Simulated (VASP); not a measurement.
**The (0 0 1) face of Li4Ge2B in VASP**

Aim: model the (0 0 1) face of Li4Ge2B by a slab and find how far its highest filled level lies below the vacuum. The start is a cell from a database of measured crystal structures.

Method: PBE; plane waves and PAW (Ge, Li, B), in VASP 6.6.1.

## Step 1: Starting point

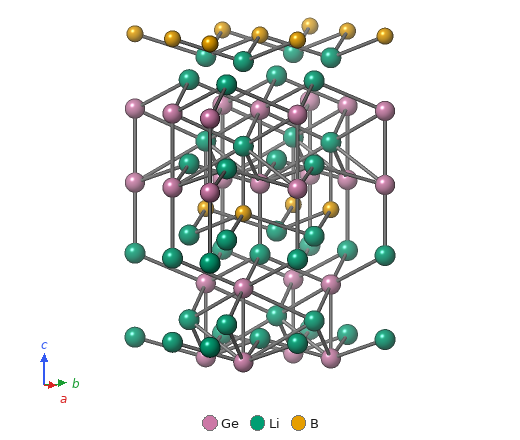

The starting structure, seen from the side, with the c axis up (germanium pink, lithium teal, boron orange). 2×2×1 cells are drawn. Bonds to atoms that aren't drawn are left out. Some periodic images of atoms are drawn too.

The cell holds 14 atoms: 4 Ge, 8 Li and 2 B. Its edges and angles: a = 4.460 Å, b = 4.460 Å, c = 26.283 Å, α = 90.0°, β = 90.0°, γ = 120.0°. It derives from Li4Ge2B. the (0 0 1) slab of Li4Ge2B, cut from the database cell. Vacuum lies along c.

Coordinates:

```cif
data_structure
_symmetry_space_group_name_H-M 'P 1'
_symmetry_Int_Tables_number 1
_cell_length_a 4.4603
_cell_length_b 4.4603
_cell_length_c 26.2828
_cell_angle_alpha 90.000
_cell_angle_beta 90.000
_cell_angle_gamma 120.000
_cell_volume 452.83
loop_
_atom_site_label
_atom_site_type_symbol
_atom_site_fract_x
_atom_site_fract_y
_atom_site_fract_z
_atom_site_occupancy
Ge1 Ge 0.33333 0.66667 0.28536 1
Ge2 Ge 0.33333 0.66667 0.38329 1
Ge3 Ge 0.00000 0.00000 0.51770 1
Ge4 Ge 0.00000 0.00000 0.61563 1
Li5 Li 0.00000 0.00000 0.31302 1
Li6 Li 0.66667 0.33333 0.33897 1
Li7 Li 0.00000 0.00000 0.42426 1
Li8 Li 0.66667 0.33333 0.45098 1
Li9 Li 0.66667 0.33333 0.54536 1
Li10 Li 0.33333 0.66667 0.57131 1
Li11 Li 0.66667 0.33333 0.65660 1
Li12 Li 0.33333 0.66667 0.68332 1
B13 B 0.33333 0.66667 0.48230 1
B14 B 0.00000 0.00000 0.71464 1
```

## Step 2: Surface relaxation

The free atoms relax, while those held by selective dynamics keep their cut positions.

Contents of INCAR:

```
SYSTEM = Li4Ge2B
PREC = Normal
ENCUT = 320
EDIFF = 1E-05
NELM = 120
ISMEAR = 1
SIGMA = 0.2
LREAL = Auto
ALGO = Fast
GGA = PE
NBANDS = 29
LORBIT = 11
LWAVE = .FALSE.
LCHARG = .FALSE.
KPAR = 2
NCORE = 2
IBRION = 2
NSW = 40
ISIF = 2
EDIFFG = -0.03
POTIM = 0.4
MAXMIX = 40
IDIPOL = 3
LDIPOL = .TRUE.
DIPOL = 0.5 0.5 0.499
```

Contents of POSCAR:

```
Li4Ge2B
1.0
    4.4603029841      0.0000000000      0.0000000000
   -2.2301514921      3.8627356929      0.0000000000
    0.0000000000      0.0000000000     26.2828040605
Ge Li B
4 8 2
Selective dynamics
Direct
    0.3333333300      0.6666666700      0.2853576800  F F F
    0.3333333300      0.6666666700      0.3832893600  F F F
    0.0000000000      0.0000000000      0.5176985700  T T T
    0.0000000000      0.0000000000      0.6156302500  T T T
    0.0000000000      0.0000000000      0.3130178600  F F F
    0.6666666700      0.3333333300      0.3389703400  F F F
    0.0000000000      0.0000000000      0.4242626800  F F F
    0.6666666700      0.3333333300      0.4509818800  F F F
    0.6666666700      0.3333333300      0.5453587500  T T T
    0.3333333300      0.6666666700      0.5713112300  T T T
    0.6666666700      0.3333333300      0.6566035700  T T T
    0.3333333300      0.6666666700      0.6833227700  T T T
    0.3333333300      0.6666666700      0.4823014300  F F F
    0.0000000000      0.0000000000      0.7146423200  T T T
```

Contents of KPOINTS:

```
Automatic mesh
0
Gamma
5 5 1
0 0 0
```

The projector-augmented-wave data sets are Ge, Li and B (PBE family, release 64).

Run with:

```sh
$ mpirun -np 4 vasp_std
```

The log of the run:

```text
[banner, memory and clock lines left out]
running    4 mpi-ranks, on    1 nodes
 distrk:  each k-point on    2 cores,    2 groups
 distr:  one band on    2 cores,    1 groups

 POSCAR found type information on POSCAR GeLiB
 POSCAR found :  3 types and      14 ions
 LDA part: xc-table for (Slater+PW92), standard interpolation
 POSCAR, INCAR and KPOINTS ok, starting setup
 FFT: planning ... GRIDC
 FFT: planning ... GRID_SOFT
 FFT: planning ... GRID
 WAVECAR not read
 entering main loop
       N       E                     dE             d eps       ncg     rms          rms(c)
DAV:   1     0.708527386232E+02    0.70853E+02   -0.69126E+03   290   0.501E+02
DAV:   2    -0.337370145547E+02   -0.10459E+03   -0.98785E+02   418   0.109E+02
DAV:   3    -0.436347634246E+02   -0.98977E+01   -0.96433E+01   396   0.327E+01
DAV:   4    -0.440028529616E+02   -0.36809E+00   -0.36663E+00   420   0.663E+00
DAV:   5    -0.440107910279E+02   -0.79381E-02   -0.79364E-02   412   0.918E-01    0.435E+00
RMM:   6    -0.446302168434E+02   -0.61943E+00   -0.18745E+00   291   0.268E+00    0.556E+00
RMM:   7    -0.443467521083E+02    0.28346E+00   -0.41801E-01   290   0.165E+00    0.419E+00
RMM:   8    -0.429510428939E+02    0.13957E+01   -0.96456E-02   292   0.835E-01    0.188E+00
RMM:   9    -0.426658857821E+02    0.28516E+00   -0.19543E-01   293   0.106E+00    0.595E-01
RMM:  10    -0.426475248034E+02    0.18361E-01   -0.38628E-02   295   0.558E-01    0.280E-01
RMM:  11    -0.426417996204E+02    0.57252E-02   -0.89975E-03   294   0.305E-01    0.131E-01
RMM:  12    -0.426397840309E+02    0.20156E-02   -0.61222E-03   295   0.220E-01    0.694E-02
RMM:  13    -0.426401476551E+02   -0.36362E-03   -0.25719E-03   292   0.135E-01    0.373E-02
RMM:  14    -0.426409896639E+02   -0.84201E-03   -0.16459E-03   291   0.101E-01    0.329E-02
RMM:  15    -0.426415514077E+02   -0.56174E-03   -0.41008E-04   307   0.555E-02    0.134E-02
RMM:  16    -0.426417957274E+02   -0.24432E-03   -0.10369E-04   273   0.295E-02    0.112E-02
RMM:  17    -0.426418892963E+02   -0.93569E-04   -0.60240E-05   246   0.193E-02    0.572E-03
RMM:  18    -0.426420803125E+02   -0.19102E-03   -0.26846E-05   235   0.123E-02    0.314E-03
RMM:  19    -0.426422954855E+02   -0.21517E-03   -0.23556E-05   228   0.103E-02    0.292E-03
RMM:  20    -0.426423614205E+02   -0.65935E-04   -0.92098E-06   194   0.561E-03    0.132E-03
RMM:  21    -0.426424041123E+02   -0.42692E-04   -0.36529E-06   173   0.412E-03    0.176E-03
RMM:  22    -0.426424199616E+02   -0.15849E-04   -0.22046E-06   161   0.332E-03    0.801E-04
RMM:  23    -0.426424225913E+02   -0.26297E-05   -0.34579E-07   128   0.230E-03
   1 F= -.42642423E+02 E0= -.42642315E+02  d E =-.426424E+02
 curvature:   0.00 expect dE= 0.000E+00 dE for cont linesearch  0.000E+00
 trial: gam= 0.00000 g(F)=  0.218E+00 g(S)=  0.000E+00 ort = 0.000E+00 (trialstep = 0.100E+01)
 search vector abs. value=  0.218E+00
 bond charge predicted
       N       E                     dE             d eps       ncg     rms          rms(c)
DAV:   1    -0.428578398759E+02   -0.21542E+00   -0.32011E+00   330   0.705E+00    0.514E-01
RMM:   2    -0.428541615536E+02    0.36783E-02   -0.89234E-02   290   0.111E+00    0.136E-01
RMM:   3    -0.428551086319E+02   -0.94708E-03   -0.11028E-02   294   0.411E-01    0.579E-02
RMM:   4    -0.428554083053E+02   -0.29967E-03   -0.30586E-03   304   0.203E-01    0.298E-02
RMM:   5    -0.428554637521E+02   -0.55447E-04   -0.56696E-04   307   0.863E-02    0.189E-02
RMM:   6    -0.428554719421E+02   -0.81900E-05   -0.12020E-04   282   0.384E-02    0.468E-03
RMM:   7    -0.428554843518E+02   -0.12410E-04   -0.32666E-05   244   0.181E-02    0.272E-03
RMM:   8    -0.428554859191E+02   -0.15673E-05   -0.52298E-06   212   0.816E-03
   2 F= -.42855486E+02 E0= -.42851859E+02  d E =-.213063E+00
[... from here on, the cycles between the ionic steps are left out ...]
   3 F= -.43394252E+02 E0= -.43383216E+02  d E =-.751830E+00
   4 F= -.38130409E+02 E0= -.38115543E+02  d E =0.451201E+01
   5 F= -.43416003E+02 E0= -.43404802E+02  d E =-.773580E+00
   6 F= -.43450229E+02 E0= -.43438230E+02  d E =-.807807E+00
   7 F= -.43459844E+02 E0= -.43448065E+02  d E =-.817422E+00
   8 F= -.43460414E+02 E0= -.43448574E+02  d E =-.817992E+00
   9 F= -.43549725E+02 E0= -.43538138E+02  d E =-.893105E-01
  10 F= -.43671344E+02 E0= -.43661749E+02  d E =-.210930E+00
  11 F= -.43736464E+02 E0= -.43728008E+02  d E =-.651202E-01
  12 F= -.43769717E+02 E0= -.43762428E+02  d E =-.983734E-01
  13 F= -.43785746E+02 E0= -.43778423E+02  d E =-.160290E-01
  14 F= -.43824098E+02 E0= -.43816782E+02  d E =-.543802E-01
  15 F= -.43853228E+02 E0= -.43846456E+02  d E =-.835108E-01
  16 F= -.43859075E+02 E0= -.43851989E+02  d E =-.584681E-02
  17 F= -.43859513E+02 E0= -.43852492E+02  d E =-.628504E-02
  18 F= -.43865032E+02 E0= -.43858038E+02  d E =-.551919E-02
  19 F= -.43875701E+02 E0= -.43868779E+02  d E =-.161875E-01
  20 F= -.43867439E+02 E0= -.43860723E+02  d E =-.792626E-02
  21 F= -.43877524E+02 E0= -.43870650E+02  d E =-.180113E-01
  22 F= -.43882270E+02 E0= -.43875520E+02  d E =-.474546E-02
  23 F= -.43882275E+02 E0= -.43875523E+02  d E =-.475071E-02
  24 F= -.43882024E+02 E0= -.43874918E+02  d E =0.251145E-03
  25 F= -.43883655E+02 E0= -.43876746E+02  d E =-.138027E-02
  26 F= -.43883659E+02 E0= -.43876742E+02  d E =-.138428E-02
  27 F= -.43884538E+02 E0= -.43877625E+02  d E =-.878766E-03
  28 F= -.43885657E+02 E0= -.43878757E+02  d E =-.199747E-02
  29 F= -.43886083E+02 E0= -.43879233E+02  d E =-.426516E-03
  30 F= -.43886242E+02 E0= -.43879421E+02  d E =-.584918E-03
  31 F= -.43886420E+02 E0= -.43879656E+02  d E =-.763441E-03
  32 F= -.43886437E+02 E0= -.43879690E+02  d E =-.780214E-03
  33 F= -.43886697E+02 E0= -.43879952E+02  d E =-.259464E-03
 trial-energy change:   -0.000259  1 .order   -0.000248   -0.000285   -0.000212
 step:   3.4702(harm=  3.4702)  dis= 0.01403  next Energy=   -43.886990 (dE=-0.553E-03)
 bond charge predicted
       N       E                     dE             d eps       ncg     rms          rms(c)
DAV:   1    -0.438870682799E+02   -0.37524E-03   -0.20724E-02   295   0.578E-01    0.354E-02
RMM:   2    -0.438870899304E+02   -0.21651E-04   -0.87491E-04   290   0.104E-01    0.515E-03
RMM:   3    -0.438871048212E+02   -0.14891E-04   -0.11191E-04   282   0.393E-02    0.576E-03
RMM:   4    -0.438871072418E+02   -0.24206E-05   -0.24374E-05   218   0.173E-02
  34 F= -.43887107E+02 E0= -.43880374E+02  d E =-.670080E-03
 curvature:  -4.46 expect dE=-0.393E-03 dE for cont linesearch -0.650E-05
 trial: gam= 0.15710 g(F)=  0.883E-04 g(S)=  0.000E+00 ort = 0.345E-04 (trialstep = 0.141E+01)
 search vector abs. value=  0.119E-03
 reached required accuracy - stopping structural energy minimisation
```

Elapsed: 2.6 min, on 4 MPI ranks of Intel Xeon Platinum 8375C at 2.90GHz (Ice Lake), shared host; peak memory 0.8 GiB; 11 min of CPU time.

The logs omit lines about the potential files and the build; timing stands in the text.

From OUTCAR (step 2):

```text
ion  position               nearest neighbor table
   1  0.333  0.667  0.285-   2 2.57   5 2.68   5 2.68   5 2.68   6 2.94   6 2.94   6 2.94
   2  0.333  0.667  0.383-   1 2.57   7 2.79   7 2.79   7 2.79   6 2.83   6 2.83   6 2.83
   3  0.000  0.000  0.518-   7 2.46   4 2.57   9 2.68   9 2.68   9 2.68  10 2.94  10 2.94  10 2.94

  LATTYP: Found a hexagonal cell.
 ALAT       =     4.4603029841
 C/A-ratio  =     5.8926050885

 Subroutine GETGRP returns: Found  6 space group operations
 (whereof  6 operations were pure point group operations)

The static configuration has the point symmetry C_3v.

 Found      5 irreducible k-points:

   k-points           NKPTS =      5   k-points in BZ     NKDIM =      5   number of bands    NBANDS=     29

   dimension x,y,z NGX =    20 NGY =   20 NGZ =  120
   dimension x,y,z NGXF=    40 NGYF=   40 NGZF=  240

   ENCUT  =  320.0 eV  23.52 Ry    4.85 a.u.   6.51  6.51 38.34*2*pi/ulx,y,z

   NELECT =      30.0000    total number of electrons

 k-points in reciprocal lattice and weights: Automatic mesh
   0.00000000  0.00000000  0.00000000       0.040
   0.20000000  0.00000000  0.00000000       0.240
   0.40000000  0.00000000  0.00000000       0.240
   0.20000000  0.20000000  0.00000000       0.240
   0.40000000  0.20000000  0.00000000       0.240

 dipolmoment           0.000000      0.000000     -0.071797 electrons x Angstroem

 average (electrostatic) potential at core
       1 -37.1098       2 -37.0604       3 -37.5475       4 -36.9815       5 -31.2911
       6 -31.1820       7 -31.6650       8 -31.7963       9 -31.8950      10 -31.7270
      11 -31.1973      12 -31.7429      13 -34.7047      14 -33.7081

 E-fermi :  -0.7170

 k-point     1 :       0.0000    0.0000    0.0000
  band No.  band energies     occupation
    ...
     10      -2.1630      2.00000
     11      -1.3977      2.00002
     12      -1.3977      2.00002
     13      -0.8081      1.68980
     14      -0.8081      1.68971
     15      -0.4971     -0.06521
     16       0.0336     -0.00000
     17       0.0336     -0.00000
     18       0.6581     -0.00000
     19       1.3482     -0.00000
    ...

 k-point     2 :       0.2000    0.0000    0.0000
  band No.  band energies     occupation
    ...
     10      -2.4934      2.00000
     11      -2.3010      2.00000
     12      -1.8090      2.00000
     13      -1.2894      2.00040
     14      -1.1679      2.00646
     15      -0.4601     -0.06991
     16      -0.1489     -0.00044
     17       0.2676     -0.00000
     18       0.3214     -0.00000
     19       1.1245     -0.00000
    ...

 k-point     3 :       0.4000    0.0000    0.0000
  band No.  band energies     occupation
    ...
     12      -2.3354      2.00000
     13      -1.8226      2.00000
     14      -1.7772      2.00000
     15      -1.2968      2.00032
     16      -0.7630      1.37839
     17      -0.0933     -0.00010
     18       0.1653     -0.00000
     19       0.7130     -0.00000
     20       0.7873     -0.00000
     21       1.3975     -0.00000
    ...

  Total       -4.2095856     -4.2095856     -3.6193087      0.0000000      0.0000000     -0.0000000
  in kB      -14.8942580    -14.8942580    -12.8057539      0.0000000      0.0000000     -0.0000000
  external PRESSURE =     -14.1980900 kB  Pullay stress =       0.0000000 kB

  energy-cutoff  :      320.00
  volume of cell :      452.83
      direct lattice vectors                 reciprocal lattice vectors
     4.460302984  0.000000000  0.000000000     0.224200016  0.129441940  0.000000000
    -2.230151492  3.862735693  0.000000000     0.000000000  0.258883879  0.000000000
     0.000000000  0.000000000 26.282804060     0.000000000  0.000000000  0.038047691

 POSITION                                       TOTAL-FORCE (eV/Angst)
 -----------------------------------------------------------------------------------
     -0.00000      2.57516      7.50000         0.000000      0.000000      0.725640
     -0.00000      2.57516     10.07392        -0.000000      0.000000      0.346799
      2.23015      3.86274     13.51793         0.000000      0.000000      0.021676
      2.23015      3.86274     16.08348         0.000000     -0.000000      0.028501
      0.00000      0.00000      8.22699        -0.000000      0.000000      0.025770
      2.23015      1.28758      8.90909         0.000000     -0.000000      0.009340
      0.00000      0.00000     11.15081         0.000000      0.000000     -0.789088
      2.23015      1.28758     11.85307         0.000000      0.000000     -0.027111
      2.23015      1.28758     14.48908         0.000000     -0.000000      0.019553
     -0.00000      2.57516     15.22863         0.000000      0.000000      0.023174
      2.23015      1.28758     17.39454        -0.000000      0.000000     -0.004042
     -0.00000      2.57516     18.63656        -0.000000      0.000000     -0.008196
     -0.00000      2.57516     12.67623         0.000000     -0.000000     -0.370443
      0.00000      0.00000     18.08263         0.000000      0.000000     -0.001575
 -----------------------------------------------------------------------------------
    total drift:                                0.000030      0.000022      0.052074

  FREE ENERGIE OF THE ION-ELECTRON SYSTEM (eV)
  ---------------------------------------------------
  free  energy   TOTEN  =       -43.8871072418 eV

  energy  without entropy=      -43.8669084560  energy(sigma->0) =      -43.88037431

 reached required accuracy - stopping structural energy minimisation

 vacuum level on the upper side and lower side of the slab         2.853         3.609

 total charge
# of ion       s       p       d       tot
------------------------------------------
    1        1.236   0.983   0.021   2.239
    2        1.140   1.128   0.028   2.296
    3        1.215   1.041   0.046   2.302
    4        1.149   1.261   0.048   2.458
    5        0.107   0.158   0.000   0.265
    6        0.095   0.165   0.000   0.260
    7        0.110   0.177   0.000   0.287
    8        0.094   0.137   0.000   0.231
    9        0.111   0.152   0.000   0.263
   10        0.100   0.158   0.000   0.259
   11        0.087   0.139   0.000   0.226
   12        0.083   0.088   0.000   0.171
   13        0.776   0.685   0.000   1.461
   14        0.766   0.810   0.000   1.575
--------------------------------------------------
tot          7.068   7.081   0.143  14.291

[... 2 further parts left out ...]
```

CONTCAR:

```
Li4Ge2B
   1.00000000000000
     4.4603029841000001    0.0000000000000000    0.0000000000000000
    -2.2301514921000001    3.8627356928999999    0.0000000000000000
     0.0000000000000000    0.0000000000000000   26.2828040604999984
  Ge              Li              B
     4     8     2
Selective dynamics
Direct
     0.3333333300000021    0.6666666699999979    0.2853576799999971   F   F   F
     0.3333333300000021    0.6666666699999979    0.3832893599999991   F   F   F
     1.0000000000000000    1.0000000000000000    0.5143260441015758   T   T   T
     1.0000000000000000    1.0000000000000000    0.6119391036801471   T   T   T
     0.0000000000000000    0.0000000000000000    0.3130178600000022   F   F   F
     0.6666666699999979    0.3333333300000021    0.3389703400000030   F   F   F
     0.0000000000000000    0.0000000000000000    0.4242626799999982   F   F   F
     0.6666666699999979    0.3333333300000021    0.4509818800000005   F   F   F
     0.6666666699999979    0.3333333300000021    0.5512761093602304   T   T   T
     0.3333333300000021    0.6666666699999979    0.5794140664655827   T   T   T
     0.6666666699999979    0.3333333300000021    0.6618222445986277   T   T   T
     0.3333333300000021    0.6666666699999979    0.7090779737131756   T   T   T
     0.3333333300000021    0.6666666699999979    0.4823014299999997   F   F   F
     0.0000000000000000    0.0000000000000000    0.6880022576376716   T   T   T
```

The data set Ge keeps the semicore shell frozen, which is cheaper and a little less accurate. The run keeps the 6 symmetry operations of its start, so it cannot find a distortion of lower symmetry.

Step by step (22 of 34):

```csv
step,energy less that of the first step (eV),largest force (eV/Å)
1,0.0000,1.9353
3,-0.7518,1.3772
4,4.5120,28.8179
6,-0.8078,1.2982
7,-0.8174,0.7067
9,-0.9073,1.0139
10,-1.0289,1.5415
12,-1.1273,0.5877
14,-1.1817,0.3455
15,-1.2108,0.3165
17,-1.2171,0.1543
18,-1.2226,0.1502
20,-1.2250,0.4241
21,-1.2351,0.1986
23,-1.2399,0.1479
25,-1.2412,0.0477
26,-1.2412,0.0506
28,-1.2432,0.1105
29,-1.2437,0.0718
31,-1.2440,0.0625
32,-1.2440,0.0666
34,-1.2447,0.0285
```

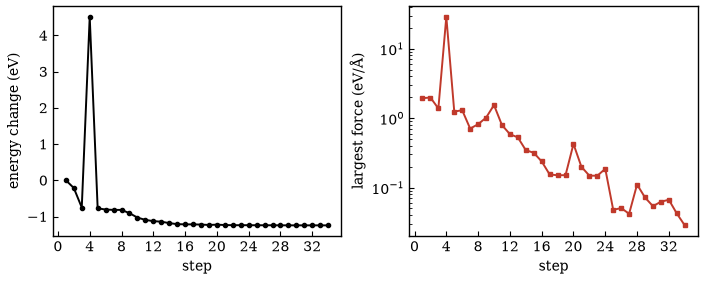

Energy and largest force along the relaxation.

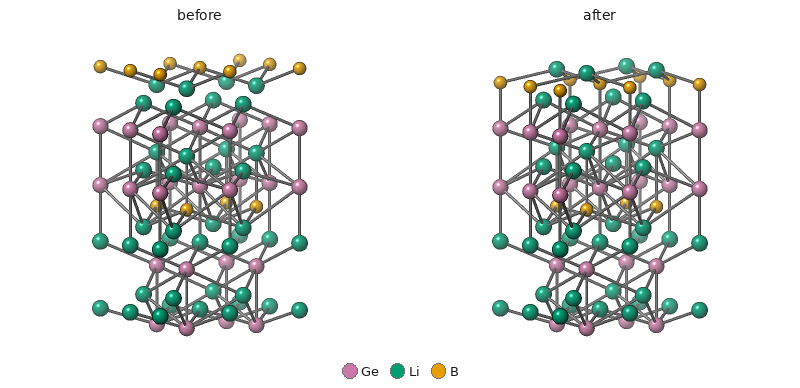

Before and after, at one scale. Bonds to atoms that aren't drawn are left out.

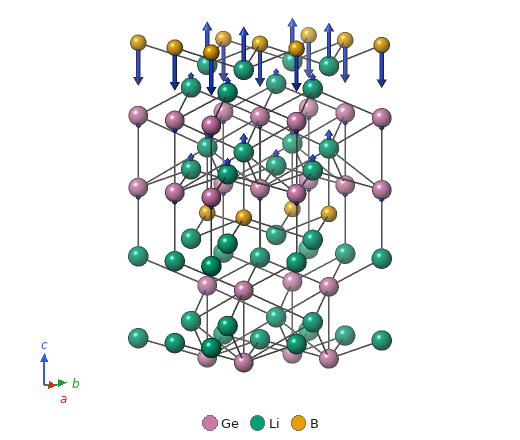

Displacements in the relaxation, exaggerated; the longest in the cell stands for 0.70 Å. Bonds to atoms that aren't drawn are left out. 2×2×1 cells are drawn. Some periodic images of atoms are drawn too.

The atoms that moved most (Å):

```csv
atom,dx,dy,dz,length
B14,0.000,0.000,-0.700,0.700
Li12,0.000,0.000,0.677,0.677
Li10,0.000,0.000,0.213,0.213
Li9,0.000,0.000,0.156,0.156
Li11,0.000,0.000,0.137,0.137
Ge4,0.000,0.000,-0.097,0.097
Ge3,0.000,0.000,-0.089,0.089
```

The relaxed structure:

```
Ge Li B
1.0
     4.46030    0.00000    0.00000
    -2.23015    3.86274    0.00000
     0.00000    0.00000   26.28280
Ge Li B
4 8 2
Direct
  0.33333 0.66667 0.28536
  0.33333 0.66667 0.38329
  0.00000 0.00000 0.51433
  0.00000 0.00000 0.61194
  0.00000 0.00000 0.31302
  0.66667 0.33333 0.33897
  0.00000 0.00000 0.42426
  0.66667 0.33333 0.45098
  0.66667 0.33333 0.55128
  0.33333 0.66667 0.57941
  0.66667 0.33333 0.66182
  0.33333 0.66667 0.70908
  0.33333 0.66667 0.48230
  0.00000 0.00000 0.68800
```

This step gave:

```yaml
electronic_cycles: 215
electrons: 30
free_energy_toten: -43.89 eV
energy_at_zero_smearing: -43.88 eV
fermi_energy: -0.717 eV
metallic: yes
dipole_moment: 0, 0, -0.07180 e·Å
```

The run ended after 34 ionic steps, 1.245 eV below its first step, once the forces on the free atoms met EDIFFG = -0.03.

VASP counts the dipole in electrons times Å, so a positive number points the physical dipole along −c.

(Part 1 of 2 ends here.)

[Lines on the potential files, build, host, timing and source positions are cut from VASP's logs without a mark.]

[Logs are printed without paths, hosts, clocks, repeated set-up lines and the standing remarks that a program may print on its own settings, such as how far it seeks lower states.]

[Hosts, paths, dates, database ids (printed as entryN), source tags and the programs' standing remarks are cut or masked in the printed files.]

[Runs that stopped without an error message from VASP are left out.]

[In band tables of VASP the shares of atoms and orbitals are scaled to a sum of 1 inside the atoms' spheres.]
